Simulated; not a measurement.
# CoO: which magnetic order is lowest

Wanted: the moments of CoO and the energy of each order that was tried.

Main program and level: unnamed code; PBEsol with U = 3.5 eV on Co d; plane-wave spin-polarised DFT, collinear, default PAW files, self-consistent single point.

**1. Set-up**

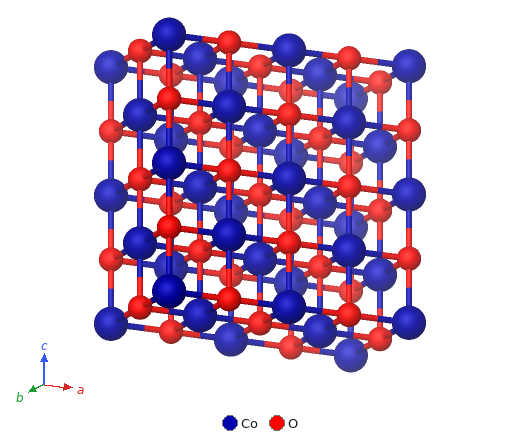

The cell as given, from a free direction (cobalt blue, oxygen red). 2×1×2 cells are drawn. This picture shows the conventional cell, with its axes. Some periodic images of atoms are drawn too.

**2. Run 1 (ferro +)**

The first start has every moment pointing the same way.

input.yaml reads:

```yaml
crystal:
  lattice:
    - [0.0, 2.1315, 2.1315]
    - [2.1315, 0.0, 2.1315]
    - [2.1315, 2.1315, 0.0]
  atoms:
    - { symbol: Co, position: [0.0, 0.0, 0.0], spin: 3.0 }
    - { symbol: O, position: [0.5, 0.5, 0.5] }
magnetization:
  spin_polarized: true
kpoints:
  mp_grid: { grid: [10, 10, 10] }
hamiltonian:
  xc: pbesol
  hubbard: { sites: [{ species: Co, l: d, u_eff: 3.5 }] }
scf:
  occupations: { method: fermi_dirac, width: 0.05 }
checkpoint:
  write: ground.run
  compress: false
  write_wavefunctions: false
  write_every: 100000
```

Run with:

```
$ dft run input.yaml --threads 4 --pin off --max-ram 8192MiB --backend cpu --events-out ev --progress --plain --runs-dir out
```

Numbers of over 12 decimals in the logs are rounded to 6 here.

The log of the run:

```text
Co: projections on atomic orbitals take those of the free atom [Ne] 3s2 3p6 3d7 4s2, of charge +0.00 (hamiltonian.pseudopotentials.projection_atoms); the dataset's partial waves leave at most 1.4e-6 of an orbital's norm unspanned inside its sphere
O: projections on atomic orbitals take those of the free atom [He] 2s2 2p4, of charge +0.00 (hamiltonian.pseudopotentials.projection_atoms); the dataset's partial waves leave at most 1.9e-8 of an orbital's norm unspanned inside its sphere
Engine: dft, aarch64-unknown-linux-gnu
Pseudopotentials: kind: paw
Pseudopotential: Co, paw, valence charge 17, recommended cutoff 420 eV (normal), Co.paw
Pseudopotential: O, paw, valence charge 6, recommended cutoff 420 eV (normal), O.paw
Functional definition: PBEsol
  exchange = pbesol_x
  correlation = pbesol_c
Crystal: 2 atoms, lattice volume = 19.368 Å³
Basis set: ecut = 420 eV, 339 PW (Γ)
Bands: 17, of which v1, the nominal top of the filled ones, is band 12 counted from 1 (11 counted from 0)
Symmetry: 48 space group operations
Space group: Fm-3m (ITA 225), of the structure as read, at distance tolerance 2.7e-5 Å
Magnetic group: BNS 225.116 (UNI 1618), of the structure as read, at distance tolerance 2.7e-5 Å
k-points: 47 of 1000
Non-local potential: Co, projectors of the file, l = 0: 3, l = 1: 2, l = 2: 3, l = 3: 1
Non-local potential: O, projectors of the file, l = 0: 2, l = 1: 2, l = 2: 1
PAW form: soft (Blöchl's): semilocal exchange-correlation on the pseudo side does not see the compensation charge
PAW frozen core: Co, regenerated for the run's functional, and the local potential with it (the file was generated under x = pbe(κ = 0.804, μ = 0.219515), c = pbe(β = 0.066725))
PAW frozen core: O, regenerated for the run's functional, and the local potential with it (the file was generated under x = pbe(κ = 0.804, μ = 0.219515), c = pbe(β = 0.066725))
PAW one-centre angular grid: Co, 590 points (default); XC on 64 Gauss nodes
PAW one-centre angular grid: O, 110 points (default); XC on 64 Gauss nodes
Initial density: superposition of atomic densities (chi_scale 0.1, normalization cell, long waves kept (reshape's long-wave potential 0.00 eV rms))
Starting moments: Σ|m| = 3 μB on 1 of 2 sites
Initial wavefunctions: pseudopotential atomic-orbital guess
Functional: x = pbesol(κ = 0.804, μ = 0.123457), c = pbesol(β = 0.046)
SCF iter   1: F=—  HF=-5651.970077 eV  |F-HF|=—  |Δ(HF+E_count)|=         —  Δρ=3.41e-1 (↑1.01e-1 ↓3.41e-1)  dr2=2.77e1  dr2_m=3.50e0  M=1.665 μB ∫|m|=1.665 μB  β_m=0.30  ethr=3.10e-3  ⟨swp⟩=5.6  Hψ=6963  notcnv=0
preconditioner: auto → none  [metal: Δε(μ)=0.011 eV  Ē_g=14.548 eV  σ=0.050 eV  W_gap=0.05  n_scr=8 (ndim 8)  ℏωp=32.7 eV  f_vac=0.000  D(μ)=3.89/eV (n_scr^D=64)  sad-step TF]
SCF iter   2: F=—  HF=-5650.205338 eV  |F-HF|=—  |Δ(HF+E_count)|=    1.76e0  Δρ=1.08e-1 (↑5.61e-2 ↓1.08e-1)  dr2=1.38e0  dr2_m=5.85e-1  M=3.000 μB ∫|m|=3.001 μB  β_m=1.00  ethr=3.10e-3  ⟨swp⟩=3.0  Hψ=4330  notcnv=0  defer=35
SCF iter   3: F=—  HF=-5650.104332 eV  |F-HF|=—  |Δ(HF+E_count)|=   1.01e-1  Δρ=3.59e-2 (↑3.59e-2 ↓3.33e-2)  dr2=3.27e-1  dr2_m=5.73e-3  M=3.000 μB ∫|m|=3.008 μB  β_m=1.00  ethr=3.10e-3  ⟨swp⟩=2.4  Hψ=3439  notcnv=0  defer=31
SCF iter   4: F=—  HF=-5650.344367 eV  |F-HF|=—  |Δ(HF+E_count)|=   2.40e-1  Δρ=1.38e-2 (↑8.75e-3 ↓1.38e-2)  dr2=3.21e-2  dr2_m=5.61e-3  M=2.982 μB ∫|m|=2.991 μB  β_m=0.30  ethr=1.42e-3  ⟨swp⟩=2.1  Hψ=3285  notcnv=0  defer=42
Mixer restart at iter 4: flushing history
spin-set hold released at iteration 4 (site moments contracting): the magnetisation degrees of freedom join the quasi-Newton model from the next iteration; the mixer history was flushed
SCF iter   5: F=—  HF=-5650.472156 eV  |F-HF|=—  |Δ(HF+E_count)|=   1.28e-1  Δρ=1.05e-2 (↑8.29e-3 ↓1.05e-2)  dr2=3.42e-2  dr2_m=7.40e-4  M=2.999 μB ∫|m|=3.012 μB  β_m=0.53  ethr=1.39e-4  ⟨swp⟩=2.7  Hψ=3229  notcnv=0  defer=50
SCF iter   6: F=—  HF=-5650.583887 eV  |F-HF|=—  |Δ(HF+E_count)|=   1.12e-1  Δρ=1.23e-2 (↑5.98e-3 ↓1.23e-2)  dr2=3.41e-2  dr2_m=4.80e-3  M=2.944 μB ∫|m|=2.958 μB  β_m=0.61  ethr=1.39e-4  ⟨swp⟩=2.1  Hψ=3051  notcnv=0  defer=53
SCF iter   7: F=—  HF=-5650.621707 eV  |F-HF|=—  |Δ(HF+E_count)|=   3.78e-2  Δρ=1.32e-3 (↑9.71e-4 ↓1.32e-3)  dr2=8.04e-5  dr2_m=1.89e-4  M=2.950 μB ∫|m|=2.967 μB  β_m=0.73  ethr=1.39e-4  ⟨swp⟩=2.1  Hψ=2871  notcnv=0  defer=60
SCF iter   8: F=—  HF=-5650.621963 eV  |F-HF|=—  |Δ(HF+E_count)|=   2.56e-4  Δρ=7.92e-4 (↑6.15e-4 ↓7.92e-4)  dr2=5.47e-6  dr2_m=8.28e-5  M=2.946 μB ∫|m|=2.962 μB  β_m=0.62  ethr=3.50e-7  ⟨swp⟩=2.2  Hψ=2672  notcnv=0  defer=60
SCF iter   9: F=—  HF=-5650.622005 eV  |F-HF|=—  |Δ(HF+E_count)|=   4.21e-5  Δρ=7.81e-4 (↑6.40e-4 ↓7.81e-4)  dr2=2.88e-5  dr2_m=8.06e-5  M=2.942 μB ∫|m|=2.959 μB  β_m=0.62  ethr=2.38e-8  ⟨swp⟩=2.1  Hψ=2222  notcnv=0  defer=60
[...]
SCF 1 converged in 13 iterations: F = -5650.622050 eV  dr2 = 1.31e-8
  greatest PAW one-centre occupation: 1.004 electrons in one spin orbital (limit 2), on the Co atom at site 0 (counted from 0), in its partial waves of l = 1
Symmetry: 12 space group operations
k-points: 116 of 1000
Initial density: read from a saved state, or passed on in memory by an earlier SCF of this step, an earlier step, the calling program or the single point that the run made first
Starting moments: Σ|m| = 3 μB on 1 of 2 sites; this step starts from the density that it was given
[...]
preconditioner: auto → none  [insulator: Δε(μ)=1.166 eV  Ē_g=14.656 eV  σ=0.050 eV  W_gap=1.00  n_scr=8 (ndim 8)  ℏωp=32.7 eV  f_vac=0.000  D(μ)=0.00/eV (n_scr^D=0)  ε∞_Penn≈6.0]
[...]
SCF iter   4: F=—  HF=-5651.386498 eV  |F-HF|=—  |Δ(HF+E_count)|=   2.93e-6  Δρ=1.50e-5 (↑1.50e-5 ↓1.45e-5)  dr2=5.54e-8  dr2_m=2.27e-9  M=3.000 μB ∫|m|=3.007 μB  ethr=4.35e-10  ⟨swp⟩=2.1  Hψ=11592  notcnv=0
SCF iter   5: F=-5651.386498 eV  HF=-5651.386498 eV  |F-HF|=1.58e-9  |Δ(HF+E_count)|=   3.24e-8  Δρ=3.13e-6 (↑3.13e-6 ↓1.70e-6)  dr2=1.40e-9  dr2_m=3.29e-10  M=3.000 μB ∫|m|=3.007 μB  ethr=2.41e-10  ⟨swp⟩=1.0  Hψ=10956  notcnv=0
SCF iter   6: F=-5651.386498 eV  HF=-5651.386498 eV  |F-HF|=1.59e-9  |Δ(HF+E_count)|=  8.19e-12  Δρ=3.15e-6 (↑3.15e-6 ↓1.71e-6)  dr2=1.41e-9  dr2_m=3.30e-10  M=3.000 μB ∫|m|=3.007 μB  ethr=6.09e-12  ⟨swp⟩=1.0  Hψ=12475  notcnv=0
SCF 2 converged in 6 iterations: F = -5651.386498 eV  dr2 = 1.41e-9
iter 1 solved again at ethr=9.07e-9 eV; its pass at ethr=3.10e-3 eV (dr2=2.09e-6 eV) is discarded
SCF iter   1: F=—  HF=-5651.386498 eV  |F-HF|=—  |Δ(HF+E_count)|=         —  Δρ=3.08e-6 (↑3.08e-6 ↓1.76e-6)  dr2=1.42e-9  dr2_m=2.95e-10  M=3.000 μB ∫|m|=3.007 μB  β_m=0.30  ethr=9.07e-9  ⟨swp⟩=3.1  Hψ=29155  notcnv=0
preconditioner: auto → none  [insulator: Δε(μ)=1.204 eV  Ē_g=14.683 eV  σ=0.050 eV  W_gap=1.00  n_scr=8 (ndim 8)  ℏωp=32.7 eV  f_vac=0.000  D(μ)=0.00/eV (n_scr^D=0)  ε∞_Penn≈6.0]
SCF iter   2: F=-5651.386498 eV  HF=-5651.386498 eV  |F-HF|=1.27e-11  |Δ(HF+E_count)|=  7.68e-10  Δρ=1.53e-6 (↑9.89e-7 ↓1.53e-6)  dr2=2.20e-10  dr2_m=2.06e-10  M=3.000 μB ∫|m|=3.007 μB  ethr=6.17e-12  ⟨swp⟩=5.0  Hψ=13087  notcnv=0
SCF 3 converged in 2 iterations: F = -5651.386498 eV  dr2 = 2.20e-10
Symmetry: 4 space group operations
k-points: 282 of 1000
Initial wavefunctions: those read from a saved state, or passed on in memory by an earlier step or the calling program
iter 1 solved again at ethr=1.00e-12 eV; its pass at ethr=4.35e-6 eV (dr2=2.18e-10 eV) is discarded
SCF iter   1: F=—  HF=-5651.386498 eV  |F-HF|=—  |Δ(HF+E_count)|=         —  Δρ=1.53e-6 (↑9.98e-7 ↓1.53e-6)  dr2=2.18e-10  dr2_m=2.07e-10  M=3.000 μB ∫|m|=3.007 μB  ethr=1.00e-12  ⟨swp⟩=1.0  Hψ=57130  notcnv=0
SCF iter   2: F=—  HF=-5651.386497 eV  |F-HF|=—  |Δ(HF+E_count)|=   4.16e-7  Δρ=4.69e-5 (↑3.38e-5 ↓4.69e-5)  dr2=4.99e-7  dr2_m=5.48e-8  M=3.000 μB ∫|m|=3.007 μB  ethr=4.35e-6  ⟨swp⟩=1.0  Hψ=41792  notcnv=0
SCF iter   3: F=-5651.386498 eV  HF=-5651.386498 eV  |F-HF|=1.88e-8  |Δ(HF+E_count)|=   4.21e-7  Δρ=7.15e-6 (↑5.69e-6 ↓7.15e-6)  dr2=1.91e-8  dr2_m=2.37e-10  M=3.000 μB ∫|m|=3.007 μB  ethr=4.35e-10  ⟨swp⟩=1.1  Hψ=21546  notcnv=0
an SCF along what the orbitals of the run's state read of its open shells (or to have them read: on a GPU, or by another smearing), with 44 of the crystal's symmetry operations given up (282 k-points in place of 47), reached no lower state that the run goes on to. This is no proof of a minimum
SCF converged after 2 iterations
Magnetization: 3.0000 μB (13.0000 up, 10.0000 down)
Absolute magnetization: 3.0056 μB (∫|ρ↑−ρ↓|, with the PAW one-centre terms)
Spin contamination: 0.0035 ħ² per cell (⟨S²⟩ above its minimum at these occupations)
Per-site moments (μB) at R_I (Å): [(2.596039, 0.87924375), (0.235817, 0.87924375)]
Free energy (F): -5651.386498 eV
Harris-Foulkes:  -5651.386498 eV  (|F-HF|=1.27e-11)
Internal energy: -5651.386498 eV  (E = F + TS)
E sigma→0 (E₀):  -5651.386498 eV
Entropy (-TS):   -0.000000 eV (-0.000 meV/atom)
Fermi energy:    13.921021 eV
--- Per-component energies (eV) ---
  E_band       = -320.082721
  E_kinetic    = 616.323470
  E_local      = -3433.667450  (includes V_loc(G=0)·N_el)
  E_nonlocal   = 516.292181
  E_hartree    = 1405.589323
  E_xc         = -226.247214
  E_vxc        = -292.237547  (∫ρ·V_xc dr)
  E_hubbard    = 0.561044  (on-site DFT+U / exact-exchange correction)
  E_vhub       = -11.630121  (the Hubbard potential's part of the band-sum identity)
  E_paw        = -1638.399001  (= ΣΔE_a)
  E_vpaw       = -526.344506  (= ΣTr[D̂ρ^β])
  E_aug_tail   = 0.002508  (compensation charges beyond the density's cutoff)
  E_ewald      = -2892.065066
  E_core_change = 0.223707  (= ΣΔE_core)
  E_smearing   = -0.000000  (= −TS)
  E_closure    = -0.000000  (closes the sum)
  Σ components = -5651.386498   (vs F -5651.386498, Δ=0.00e0)
--- Band table (eV; the first three rows and the last of 232) ---
  k-point 0 ↑: bands = [... 8 lower, 9.0622, 9.0622, 10.8536, 10.9128, 10.9128, 14.5633, 30.1066, 31.2286, ... 1 higher]
  k-point 1 ↑: bands = [... 8 lower, 8.8155, 9.0807, 10.4894, 11.1949, 11.2649, 15.3065, 28.3327, 30.8932, ... 1 higher]
  k-point 2 ↑: bands = [... 8 lower, 8.3352, 9.2358, 10.2318, 11.8735, 11.9610, 16.6880, 26.0121, 29.5973, ... 1 higher]
  k-point 115 ↓: bands = [... 8 lower, 11.6422, 11.6422, 15.6265, 17.3561, 17.3561, 18.9242, 23.8768, 27.3819, ... 1 higher]
Occupation matrices written to <dir>
```

It took 14 s on 4 threads of Arm Neoverse V2, shared host; peak memory 0.76 GiB.

Site moment by atom:

```tsv
atom	site moment (μB)
Co1	2.60
O2	0.24
```

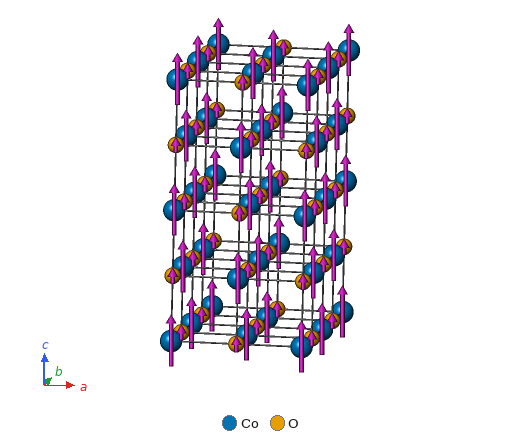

Site moment as arrows, the longest 2.60 μB. Up and down stand for the sign. Arrows give size and sign along the axis of quantisation, drawn up and down the page. Each arrow also spans its atom, so small moments look longer than they are. 1×2×2 conventional cells are drawn. Some periodic images of atoms are drawn too.

The run ends ferromagnetic, with moments up to 2.60 μB.

**3. Order 2, typed as antiferro q=(0,1/2,1/2) +−**

Wavevectors q are in fractions of the reciprocal vectors of the first cell as typed.

Now an order with opposed moments, at the same cutoff and smearing.

The shells start from the occupation matrices of the lowest run so far, in the hope that the orders share one orbital state.

The cell is doubled to 4 atoms to hold this order.

input.yaml reads:

```yaml
crystal:
  lattice:
    - [0.0, 2.1315, 2.1315]
    - [4.263, 0.0, 4.263]
    - [4.263, 2.1315, 2.1315]
  atoms:
    - { symbol: Co, position: [0.0, 0.0, 0.0], spin: 3.0 }
    - { symbol: Co, position: [0.0, 0.5, 0.0], spin: -3.0 }
    - { symbol: O, position: [0.5, 0.0, 0.5] }
    - { symbol: O, position: [0.5, 0.5, 0.5] }
magnetization:
  spin_polarized: true
kpoints:
  mp_grid: { grid: [10, 5, 10] }
hamiltonian:
  xc: pbesol
  hubbard:
    occupation_matrices:
      a0_more:
        matrix:
          - [0.9963, 0.0, 0.0, 0.0, 0.0]
          - [0.0, 0.998, 0.0, 0.0, 0.0]
          - [0.0, 0.0, 0.998, 0.0, 0.0]
          - [0.0, 0.0, 0.0, 0.9963, 0.0]
          - [0.0, 0.0, 0.0, 0.0, 0.998]
      a0_less:
        matrix:
          - [0.1655, -0.0651, -0.0651, 0.0, -0.1303]
          - [-0.0651, 0.6558, -0.3007, -0.1128, 0.3007]
          - [-0.0651, -0.3007, 0.6558, 0.1128, 0.3007]
          - [0.0, -0.1128, 0.1128, 0.1655, 0.0]
          - [-0.1303, 0.3007, 0.3007, 0.0, 0.6558]
    sites:
      - { site: 0, l: d, u_eff: 3.5, starting_ns: [{ spin: up, occupation_matrix: a0_more }, { spin: down, occupation_matrix: a0_less }] }
      - { site: 1, l: d, u_eff: 3.5, starting_ns: [{ spin: up, occupation_matrix: a0_less }, { spin: down, occupation_matrix: a0_more }] }
scf:
  occupations: { method: fermi_dirac, width: 0.05 }
  lower_state_search: "off"
checkpoint:
  write: ground.run
  compress: false
  write_wavefunctions: false
  write_every: 100000
```

The log of the run:

```text
Warning: crystal.symmetry: narrowed to the stabiliser of the occupation matrices — unitary ops 16 → 2, anti-unitary 16 → 2; lowered by the specified shells (site 0, l: d), (site 1, l: d); largest admitted image defect 4.4e-16, smallest excluded 6.2e-5 — at a rounding scale rather than a splitting's, so precision (not physics) most likely lowered the group: (i) a fixed point transcribed at too few decimals — re-emit the block at full precision (to 7 decimals or more, rounded to nearest) from a symmetrised source (a converged report's `n_mat` / `n_mat_spinor`) (of a frozen-density pass: in the run whose state it reads); [rest of the remark cut]
basis.fft_grid_basis auto: the FFT boxes are laid along the combinations [[1, 0, 0], [0, 1, -1], [-1, 0, 1]] of the cell's own vectors, 3.014, 3.014 and 4.263 Å long. The dense box has 24×24×30 points. Along the cell's own vectors, as sized, it would have 24×45×36, 2.25 times as many. basis.fft_grid_basis: typed keeps the cell's own vectors: state it where this run's energies or levels are differenced outside the engine with another run's, or held beside a run that keeps those vectors.
[...]
Crystal: 4 atoms, lattice volume = 38.736 Å³
Basis set: ecut = 420 eV, 727 PW (Γ), FFT grids on a1, a2−a3, −a1+a3
Bands: 32, of which v1, the nominal top of the filled ones, is band 23 counted from 1 (22 counted from 0)
Symmetry: 2 space group operations
k-points: 252 of 500
[...]
Starting moments: Σ|m| = 6 μB on 2 of 4 sites
[...]
SCF iter   1: F=—  HF=-11304.598339 eV  |F-HF|=—  |Δ(HF+E_count)|=         —  Δρ=1.73e-1 (↑1.73e-1 ↓1.73e-1)  dr2=2.76e1  dr2_m=2.39e0  M=0.000 μB ∫|m|=4.093 μB  β_m=0.30  ethr=3.10e-3  ⟨swp⟩=5.5  Hψ=29384  notcnv=0  defer=67
[...]
spin=Collinear: Kerker preconditioning applied to the charge; magnetization (m = ρ↑ − ρ↓) channel mixes plain (no charge-response kernel on spin).
SCF iter   2: F=—  HF=-11302.106320 eV  |F-HF|=—  |Δ(HF+E_count)|=    2.49e0  Δρ=6.68e-2 (↑6.68e-2 ↓6.68e-2)  dr2=9.18e-1  dr2_m=8.17e-1  M=0.000 μB ∫|m|=5.669 μB  β_m=1.00  ethr=3.10e-3  ⟨swp⟩=3.0  Hψ=18998  notcnv=0  defer=512
[...]
SCF iter  14: F=-11302.734347 eV  HF=-11302.734347 eV  |F-HF|=9.82e-9  |Δ(HF+E_count)|=   1.91e-6  Δρ=6.37e-6 (↑6.37e-6 ↓6.37e-6)  dr2=1.17e-8  dr2_m=7.24e-9  M=0.000 μB ∫|m|=5.710 μB  ethr=3.03e-11  ⟨swp⟩=4.0  Hψ=23278  notcnv=0
SCF 1 converged in 14 iterations: F = -11302.734347 eV  dr2 = 1.17e-8
[...]
SCF converged after 14 iterations
Magnetization: 0.0000 μB (23.0000 up, 23.0000 down)
Absolute magnetization: 5.7118 μB (∫|ρ↑−ρ↓|, with the PAW one-centre terms)
[...]
Per-site moments (μB) at R_I (Å): [(2.588656, 0.87924375), (-2.588656, 0.87924375), (-0.079154, 0.87924375), (0.079154, 0.87924375)]
Free energy (F): -11302.734347 eV
[...]
Internal energy: -11302.734347 eV  (E = F + TS)
E sigma→0 (E₀):  -11302.734347 eV
Entropy (-TS):   -0.000000 eV (-0.000 meV/atom)
Fermi energy:    14.120278 eV
[...]
--- Specified on-site occupations, and those of the state reported ---
  electrons in the specified blocks: 14.5700 specified, 14.5637 found
  site 1 (l=d) ↑: largest change of an orbital's occupation 0.0066; electrons 2.2984 specified, 2.2984 found; spectral distance 0.0087
  site 0 (l=d) ↓: largest change of an orbital's occupation 0.0066; electrons 2.2984 specified, 2.2984 found; spectral distance 0.0087
[...]
Occupation matrices written to <dir>
```

Wall time 6.3 s (4 threads); peak memory 0.7 GiB.

Site moment by atom:

```tsv
atom	site moment (μB)
Co1	2.59
Co2	-2.59
O3	-0.08
O4	0.08
```

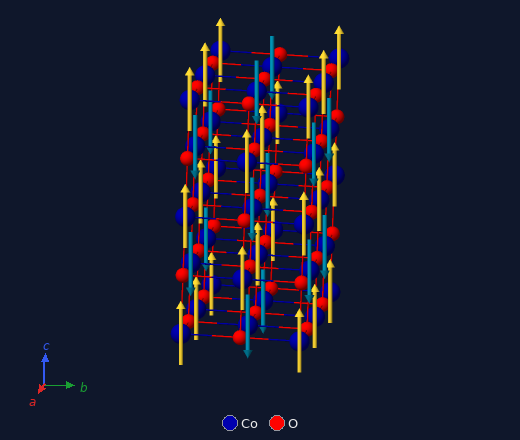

Site moment as arrows, the longest 2.59 μB. Up and down stand for the sign. Arrows give size and sign along the axis of quantisation, drawn up and down the page. The two directions have two colours. 2×1×2 conventional cells are drawn. Some periodic images of atoms are drawn too.

The run ends antiferromagnetic, with moments up to 2.59 μB, 9.66 meV an atom above the first run in free energy.

**4. Start 3: antiferro q=(0,0,1/2) +−**

The density is converged from the given moments; the state reached depends on that start.

The shells start from the occupation matrices of the lowest run so far, in the hope that the orders share one orbital state.

This order needs a doubled cell of 4 atoms.

This run holds the same structure in another cell (b 6.029 → 3.014 Å, c 5.221 → 6.029 Å, α 30.0 → 60.0°, β 54.7 → 60.0°).

Edit input.yaml of step 3 so:

```diff
@@ -3,9 +3,9 @@
     - [0.0, 2.1315, 2.1315]
-    - [4.263, 0.0, 4.263]
-    - [4.263, 2.1315, 2.1315]
+    - [2.1315, 0.0, 2.1315]
+    - [4.263, 4.263, 0.0]
   atoms:
     - { symbol: Co, position: [0.0, 0.0, 0.0], spin: 3.0 }
-    - { symbol: Co, position: [0.0, 0.5, 0.0], spin: -3.0 }
-    - { symbol: O, position: [0.5, 0.0, 0.5] }
-    - { symbol: O, position: [0.5, 0.5, 0.5] }
+    - { symbol: Co, position: [0.0, 0.0, 0.5], spin: -3.0 }
+    - { symbol: O, position: [0.5, 0.5, 0.25] }
+    - { symbol: O, position: [0.5, 0.5, 0.75] }
 magnetization:
@@ -13,3 +13,3 @@
 kpoints:
-  mp_grid: { grid: [10, 5, 10] }
+  mp_grid: { grid: [10, 10, 5] }
 hamiltonian:
```

The log of the run:

```text
[...]
Crystal: 4 atoms, lattice volume = 38.736 Å³
Basis set: ecut = 420 eV, 707 PW (Γ)
Bands: 32, of which v1, the nominal top of the filled ones, is band 23 counted from 1 (22 counted from 0)
Symmetry: 4 space group operations
k-points: 141 of 500
[...]
Starting moments: Σ|m| = 6 μB on 2 of 4 sites
[...]
Free energy (F): -11302.951558 eV
[...]
Internal energy: -11302.951558 eV  (E = F + TS)
E sigma→0 (E₀):  -11302.951558 eV
Fermi energy:    13.758487 eV
[...]
--- Specified on-site occupations, and those of the state reported ---
  electrons in the specified blocks: 14.5700 specified, 14.6335 found
[...]
Occupation matrices written to <dir>
[key lines of the parts left out:]
SCF converged after 17 iterations
Magnetization: 0.0000 μB (23.0000 up, 23.0000 down)
```

The job ended after 7.6 s (4 threads; peak memory 0.57 GiB; 29 s of CPU time).

Site moment by atom:

```tsv
atom	site moment (μB)
Co1	2.53
Co2	-2.53
O3	0.00
O4	0.00
```

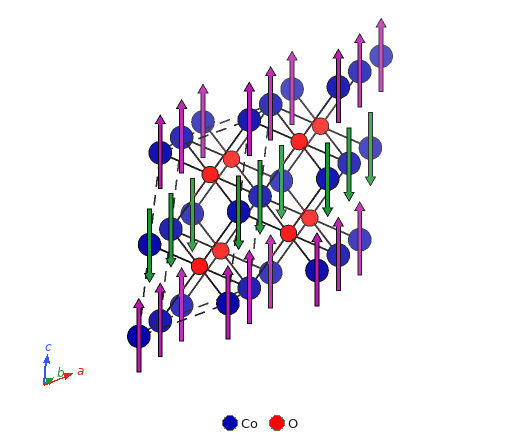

Site moment as arrows, the longest 2.53 μB. Up and down stand for the sign. Arrows give size and sign along the axis of quantisation, drawn up and down the page. The two directions have two colours. Bonds to atoms that aren't drawn are left out. 2×2×1 cells are drawn. Some periodic images of atoms are drawn too.

The run ends antiferromagnetic, with moments up to 2.53 μB, 44.6 meV an atom below the first run in free energy.

(Continued in part 2 of 2.)

[Logs and program files are shortened in this print: banners, set-up blocks, solver, clock and traceback lines can be left out without a mark of their own.]

[Logs are printed without paths, hosts, clocks, repeated set-up lines and the standing remarks that a program may print on its own settings, such as how far it seeks lower states.]

[Hosts, paths, dates, database ids (printed as entryN), source tags and the programs' standing remarks are cut or masked in the printed files.]

[Where a cell is said to come from a database of computed structures, the database is the Materials Project.]
